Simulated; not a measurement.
## BP (F-43m): phonons and vibrational spectra

How does BP (F-43m) vibrate, and is this structure a minimum?

Main program and level: unnamed code; DFT PBE, scalar-relativistic, plane waves, PAW.

Experimental background.

“Thermal expansion coefficients of high thermal conducting BAs and BP materials” (2019, arxiv:1906.04101) reports for BP, zinc blende, by single-crystal XRD (Mo K-alpha) (metal-flux-grown single crystal, 100 K): lattice constant a (cubic a at 100 K) 4.5383 ± 0.0008 Å.

For BP, zinc blende (synthetic BP; powder or crystal not specified, 300 K), “Boron phosphide under pressure: in situ study by Raman scattering and X-ray diffraction” (2015, arxiv:1505.05714) gives, by Raman scattering, 514.5 nm, backscattering: Raman mode (TO at Gamma (T2), ambient spectrum) 794 cm⁻¹ [very weak band; the pressure fit in the same paper quotes about 797 cm-1].

Most raw output is cut from this account.

### Step 1. The starting structure

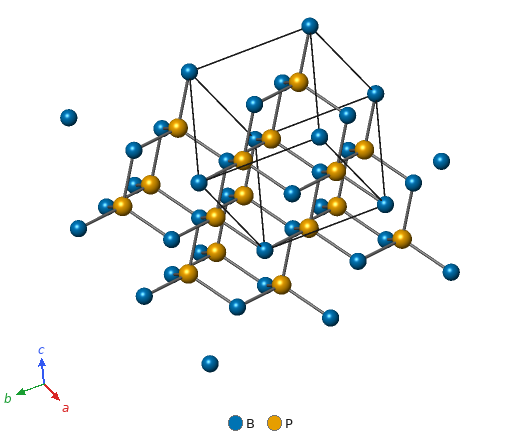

The cell as given, from a free direction (boron blue, phosphorus orange). 2×2×1 cells are drawn. This picture shows the conventional cell, with its axes. Bonds to atoms that aren't drawn are left out. Some periodic images of atoms are drawn too.

As a file:

```cif
data_structure
_symmetry_space_group_name_H-M 'P 1'
_symmetry_Int_Tables_number 1
_cell_length_a 3.2089
_cell_length_b 3.2089
_cell_length_c 3.2089
_cell_angle_alpha 60.000
_cell_angle_beta 60.000
_cell_angle_gamma 60.000
_cell_volume 23.36
loop_
_atom_site_label
_atom_site_type_symbol
_atom_site_fract_x
_atom_site_fract_y
_atom_site_fract_z
_atom_site_occupancy
B1 B 0.00000 0.00000 0.00000 1
P2 P 0.25000 0.25000 0.25000 1
```

### Step 2. Bringing the structure to rest

Harmonic phonons are second derivatives at a point where the forces vanish, and they are wanted at zero stress, so atoms and cell are relaxed first.

File input.yaml:

```yaml
crystal:
  lattice:
    - [0.0, 2.269, 2.269]
    - [2.269, 0.0, 2.269]
    - [2.269, 2.269, 0.0]
  atoms:
    - { symbol: B, position: [0.0, 0.0, 0.0] }
    - { symbol: P, position: [0.25, 0.25, 0.25] }
kpoints:
  mp_grid: { grid: [10, 10, 10] }
hamiltonian:
  xc: pbe
scf:
  occupations: { method: gaussian, width: 0.02 }
output:
  forces: true
  stress: true
  eigenvalues: true
  write_density: true
  write_potential: true
  elf: true
  volumetric_format: npy
relax:
  adjacent_minimum: "off"
  f_tol: 0.005
  max_steps: 80
  cell: { stress_tol: 0.05 }
```

On the command line:

```sh
$ dft run input.yaml --threads 4 --pin off --max-ram 7168MiB --backend cpu --events-out ev --progress --plain --runs-dir out
```

Elapsed: 1.4 s, on 4 threads of Arm Neoverse V2, shared host; peak memory 0.29 GiB; 4.8 s of CPU time.

The steps of the relaxation:

| step | energy less that of the first step (eV) | largest force component (eV/Å) | pressure (GPa) | volume (Å³) |
| --- | --- | --- | --- | --- |
| 1 | 0.0000 | 0.0000 | 1.13 | 23.36 |
| 2 | -0.0004 | 0.0000 | 0.50 | 23.45 |
| 3 | -0.0004 | 0.0000 | 0.01 | 23.52 |
| 4* | -0.0006 | 0.0000 | 0.01 | 23.52 |

Relaxation steps marked * repeat the geometry before them on a plane-wave basis chosen anew for their cell, so energy and pressure can jump there.

Forces are held to the 24 operations that the run works with; a distortion that breaks them can't arise in this run.

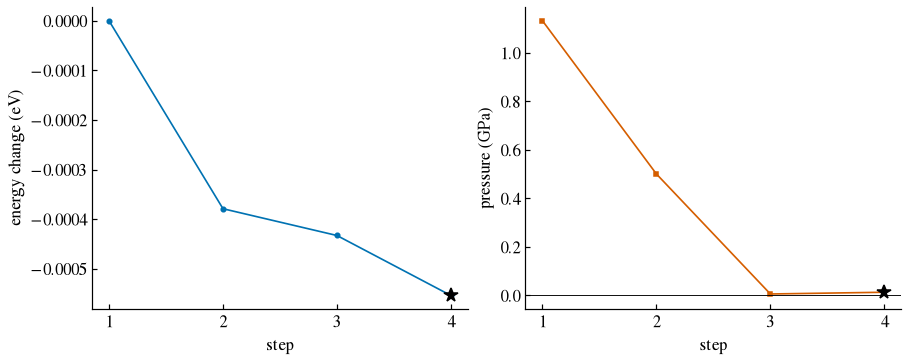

Energy and pressure along the relaxation. Stars mark steps on a basis chosen anew.

| conventional cell, symmetrised | before | after | change |
| --- | --- | --- | --- |
| a (Å) | 4.538 | 4.548 | +0.2 % |
| b (Å) | 4.538 | 4.548 | +0.2 % |
| c (Å) | 4.538 | 4.548 | +0.2 % |
| volume (Å³/atom) | 11.68 | 11.76 | +0.7 % |

The relaxed structure:

```
B P
1.0
     0.00000    2.27415    2.27415
     2.27415    0.00000    2.27415
     2.27415    2.27415    0.00000
B P
1 1
Direct
  0.00000 0.00000 0.00000
  0.25000 0.25000 0.25000
```

This step gave:

```
pressure           : 0.01344 GPa
gap on the k-mesh  : 1.253 eV
volume per atom    : 11.76 Å³
direct gap on mesh : 3.394 eV
```

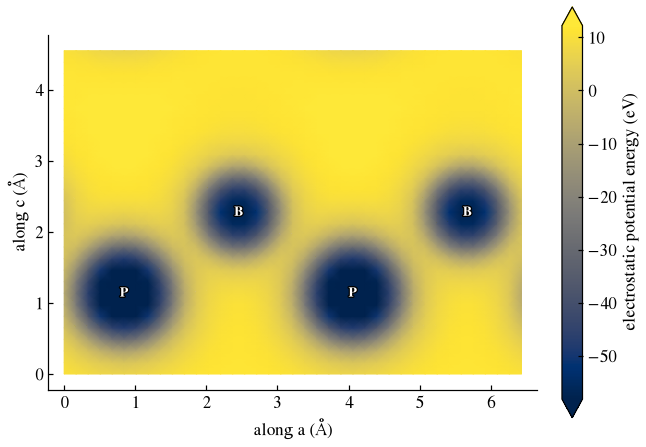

Electrostatic potential energy in the ac plane of a cell with a along [110], b along [-110] and c along [001] of the cube at fractional y = 0.500, with atoms of B and P within 0.2 Å of it. With pseudopotentials it is smooth inside the atoms' cores, unlike the true potential. The map starts off the cell's origin, so that atoms lie inside it.

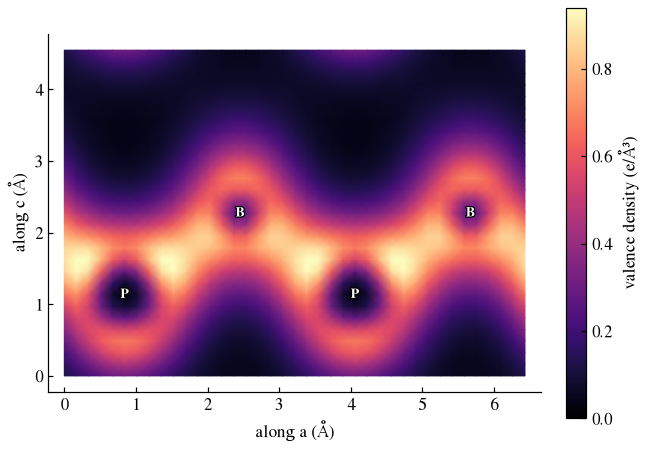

Valence density in the ac plane of a cell with a along [110], b along [-110] and c along [001] of the cube at fractional y = 0.500, with atoms of B and P within 0.2 Å of it. It is the smooth field of the valence electrons, not physical close to the nuclei. The map starts off the cell's origin, so that atoms lie inside it.

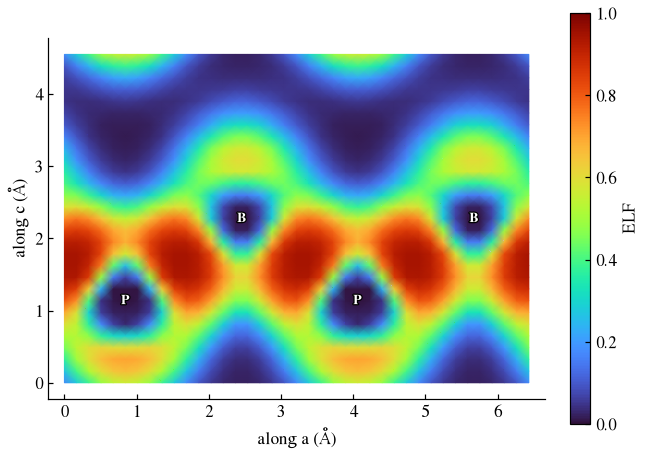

ELF in the ac plane of a cell with a along [110], b along [-110] and c along [001] of the cube at fractional y = 0.500, with atoms of B and P within 0.2 Å of it. It is the smooth field of the valence electrons, not physical close to the nuclei. The map starts off the cell's origin, so that atoms lie inside it.

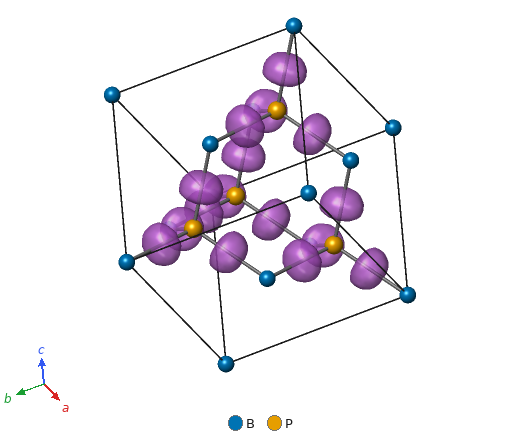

Surface of ELF = 0.85. Bonds to atoms that aren't drawn are left out.

In this step the volume went from 11.68 to 11.76 Å³/atom.

### Step 3. Tight relaxation

Phonons need a cell at rest on their own settings, so the relaxation is repeated with tight tolerances on forces and stress on the k mesh and occupations of the first response run.

File input.yaml:

```yaml
crystal:
  lattice:
    - [0.0, 2.2741519201, 2.2741519201]
    - [2.2741519201, 0.0, 2.2741519201]
    - [2.2741519201, 2.2741519201, 0.0]
  atoms:
    - { symbol: B, position: [0.0, 0.0, 0.0] }
    - { symbol: P, position: [0.25, 0.25, 0.25] }
kpoints:
  mp_grid: { grid: [10, 10, 10] }
hamiltonian:
  xc: pbe
scf:
  occupations: { method: fixed }
output:
  forces: true
  stress: true
  eigenvalues: true
relax:
  adjacent_minimum: "off"
  f_tol: 0.001
  max_steps: 60
  cell: { stress_tol: 0.01 }
```

It took 1.1 s on 4 threads; peak memory 0.28 GiB.

Little changed from the start: no atom moved by 0.005 Å and no cell edge by 0.1 %.

This step gave:

* pressure: 0.005193 GPa

The forces vanish by symmetry and the pressure is 0.005 GPa, within the tolerances set. The cell now holds 11.76 Å³/atom.

### Step 4. Modes at Γ

The zone centre is the only wavevector solved here; it holds the modes that light can see, as far as symmetry allows. The response to a homogeneous field gives the Born charges and the dielectric tensor.

input.yaml, the sections that differ from step 3:

```yaml
crystal:
  lattice:
    - [0.0, 2.2741906488, 2.2741906488]
    - [2.2741906488, 0.0, 2.2741906488]
    - [2.2741906488, 2.2741906488, 0.0]
  atoms:
    - { symbol: B, position: [0.0, 0.0, 0.0] }
    - { symbol: P, position: [0.25, 0.25, 0.25] }
output:
  eigenvalues: true
phonons:
  method: dfpt
  dielectric: true
  rigid_motions: translations
# kpoints, hamiltonian, scf: as in step 3
# relax: removed
```

Wall time 6.2 s (4 threads); peak memory 0.44 GiB.

This step gave:

```yaml
sum_rule_residual_before_enforcement: 2.74e-5 eV/Å²
miss_of_the_charge_sum_rule: 5.60e-5 e
estimated_error_of_the_dielectric_tensor: 0.02708
estimated_error_of_the_born_charges: 0.005440 e
point_group: -43m
highest_optical_mode_at_the_zone_centre_no_lo_to_term: 799.6 cm⁻¹
lowest_optical_zone_centre_mode: 799.6 cm⁻¹
mean_high_frequency_dielectric_constant: 9.158
largest_born_charge_third_of_the_trace: -0.4919 e
mean_static_dielectric_constant: 9.256
top_of_the_zone_centre_spectrum_with_the_field: 803.9 cm⁻¹
```

Without the LO-TO term. Patterns of degenerate modes are one choice out of their space. Modes at Γ, with each element's share of the kinetic energy:

| mode | frequency (cm⁻¹) | symmetry | B % | P % |
| --- | --- | --- | --- | --- |
| 1 | 0.0 | acoustic | 26 | 74 |
| 2 | 0.0 | acoustic | 26 | 74 |
| 3 | 0.0 | acoustic | 26 | 74 |
| 4 | 799.6 | T2 | 74 | 26 |
| 5 | 799.6 | T2 | 74 | 26 |
| 6 | 799.6 | T2 | 74 | 26 |

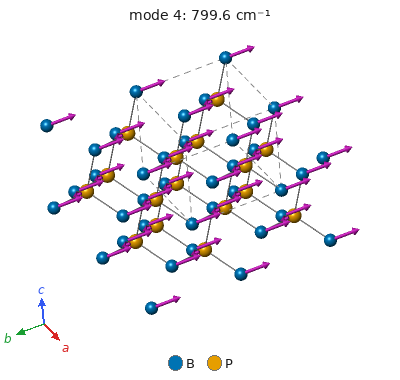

Displacement patterns of mode 4 at Γ; arrows are exaggerated. Bonds to atoms that aren't drawn are left out. 2×2×1 conventional cells are drawn. Some periodic images of atoms are drawn too.

Optical modes at the zone centre, without and with the macroscopic field of the longitudinal modes; each column is sorted by frequency, so a row need not hold one and the same mode. Modes with and without the field, by row:

| rank among optical modes | no field (cm⁻¹) | q along (1, 0, 0) (cm⁻¹) |
| --- | --- | --- |
| 1 | 799.6 | 799.6 |
| 2 | 799.6 | 799.6 |
| 3 | 799.6 | 803.9 |

Born charge (rows field, columns displacement) (e), principal values of the symmetric part by kind of site:

| atom | atoms with these values | low | middle | high | mean |
| --- | --- | --- | --- | --- | --- |
| B1 | 1 | -0.4919 | -0.4919 | -0.4919 | -0.4919 |
| P2 | 1 | 0.4919 | 0.4919 | 0.4919 | 0.4919 |

In full for P2:

```
0.4919 0.0000 0.0000
0.0000 0.4919 0.0000
0.0000 0.0000 0.4919
```

High-frequency dielectric tensor:

```
9.16 0.00 0.00
0.00 9.16 0.00
0.00 0.00 9.16
```

Static dielectric tensor (ions relaxed, fixed cell):

```
9.26 0.00 0.00
0.00 9.26 0.00
0.00 0.00 9.26
```

Transverse modes. Lines of the infrared spectrum (strongest = 100):

| position (cm⁻¹) | label | relative intensity |
| --- | --- | --- |
| 800 | T2 | 100 |

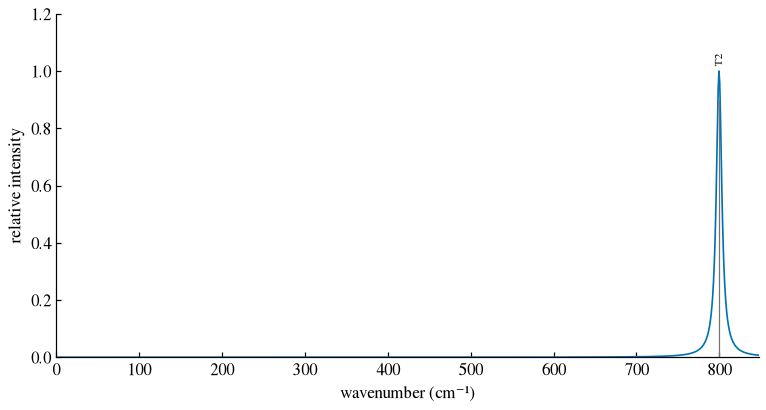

The infrared spectrum, broadened with Lorentzians of width 8 cm⁻¹; bars mark the lines.

Before it was imposed, the acoustic sum rule was missed by 2.7e-5 eV/Å² and the charge sum rule by 5.6e-5 e. Small misses are needed for a sound result but don't prove that mesh and cutoff are converged. The lowest optical mode is real, 800 cm⁻¹.

### Step 5. What came out

- space group after relaxation (within 0.01 Å): F-43m
- volume per atom: 11.8 Å³
- gap on the k-mesh: 1.25 eV
- highest optical mode at the zone centre (no LO-TO term): 800 cm⁻¹
- top of the zone-centre spectrum with the field: 804 cm⁻¹
- lowest optical zone-centre mode: 800 cm⁻¹
- mean high-frequency dielectric constant: 9.16
- mean static dielectric constant: 9.26
- largest Born charge (third of the trace): -0.492 e
- imaginary modes at Γ (the only wavevector solved): none

**Reading.** The structure is stable against zone-centre distortions, since no mode there is imaginary; other wavevectors were not solved, so zone-boundary instabilities are untested. Without the field, the optical modes at Γ form one degenerate level at 800 cm⁻¹. No dispersion was computed. The highest mode in this list at Γ, 799.6 cm⁻¹, is mostly motion of B (74 % of the kinetic energy). With the macroscopic field of the longitudinal modes the top of the zone-centre spectrum lies at 804 cm⁻¹, against 800 cm⁻¹ without it. Lattice motion raises the mean dielectric constant from 9.158 to 9.256. The strongest infrared line is at 800 cm⁻¹. These are harmonic frequencies at zero temperature: anharmonic shifts, linewidths and thermal expansion are left out.

Calculation against experiment:

```
                                      quantity  measured        PBE, PAW
                        lattice constant a (Å)    4.5383  4.548 (+0.2 %)
Raman mode, TO at Gamma (T2), ambient … (cm⁻¹)       794    800 (+0.7 %)
```

Measured values from arxiv:1906.04101 (2019) and arxiv:1505.05714 (2015).

Verdict: The lattice constant a is off by +0.2 %: good agreement. The Raman mode is off by +0.7 %: good agreement. The grades are ours: good and fair within 0.7 and 1.5 % for the lattice constant a and 3 and 7 % for the Raman mode. For lattice constants and Raman mode the calculation has a static lattice, without zero-point motion or thermal expansion (measured at up to 300 K).

[Logs are printed without paths, hosts, clocks, repeated set-up lines and the standing remarks that a program may print on its own settings, such as how far it seeks lower states.]

[Hosts, paths, dates, database ids (printed as entryN), source tags and the programs' standing remarks are cut or masked in the printed files.]
